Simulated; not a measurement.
# How the atoms of Te vibrate

Tellurium (Te, space group P3₁21, No. 152); a = 4.521 Å and c = 5.989 Å. Drawn are two of the zone-centre modes. The arrows give direction and relative size of each atom's displacement. Modes computed with PBE, with spin–orbit coupling by linear response (a plane-wave cutoff of 420 eV and 15 × 15 × 8 k-points), at the computed lattice constants.

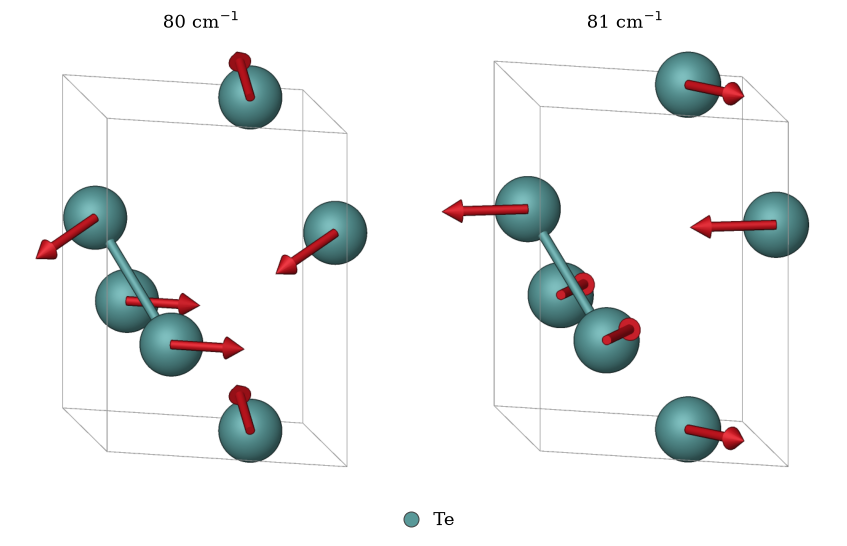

The mode at 80 cm⁻¹ is twofold, so the motion can also point elsewhere. The mode at 81 cm⁻¹.

Its chains are held together partly by dispersion forces, which PBE leaves out, so the cell and its soft modes are uncertain.

Cost of the run (DFPT phonons, PBE, spin-orbit, Te, 3 atoms, k-mesh 15×15×8, cutoff 420 eV): 17 min of wall time on 8 threads of Arm Neoverse V2, shared host.
